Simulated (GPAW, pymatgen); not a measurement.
# The cell of Ge by three functionals, against the measured one

Germanium (space group Fd3̄m, No. 227); a = 5.658 Å, as measured (doi:10.1107/S0021889875010965). The cell and the atoms were relaxed at zero pressure with three functionals in GPAW.

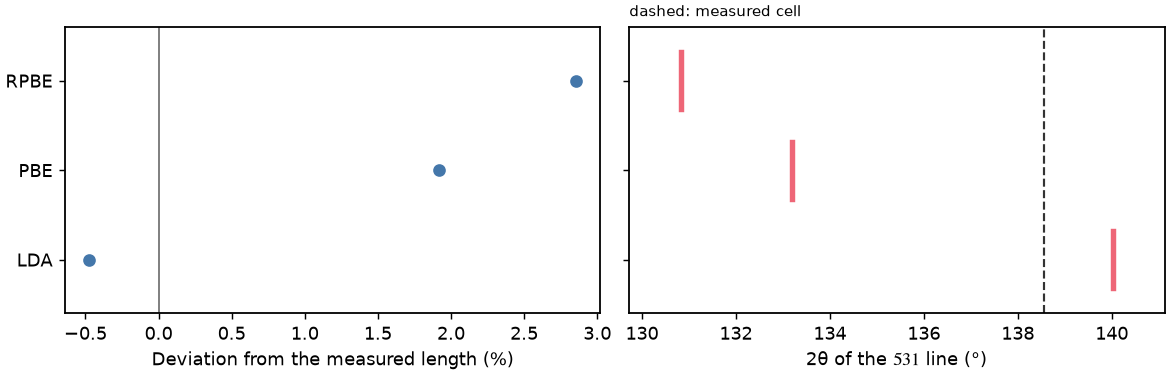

The volume deviates by −1.4 % with LDA, the smallest cell, to +8.8 % with RPBE, the largest. In a powder pattern that matters: with Co Kα₁ radiation (1.7890 Å) the (531) line stands at 138.56° for the measured cell and between 130.83° and 140.02° for the computed ones, a smaller cell giving the larger angle. The computed cells leave out thermal expansion and zero-point motion, which usually make a real cell slightly larger; it was measured at 298.15 K.

```
functional  a (Å)  volume (%)
  measured  5.658            
       LDA  5.631        −1.4
       PBE  5.766        +5.9
      RPBE  5.819        +8.8
```

Wall times of the underlying runs (Ge), on shared hosts:

| program | run | level | atoms | k-mesh | cutoff | hardware | wall time |
| --- | --- | --- | --- | --- | --- | --- | --- |
| pymatgen | X-ray powder pattern | – | – | – | – | 4 threads of Arm Neoverse V2 | 1.6 s |
| GPAW | relaxation | LDA | 2 | 10×10×10 | 700 eV | 4 MPI ranks of Arm Neoverse V1 | 12 s |
| GPAW | relaxation | PBE | 2 | 10×10×10 | 700 eV | 4 MPI ranks of Arm Neoverse V1 | 16 s |
| GPAW | relaxation | RPBE | 2 | 10×10×10 | 700 eV | 4 MPI ranks of Arm Neoverse V1 | 21 s |
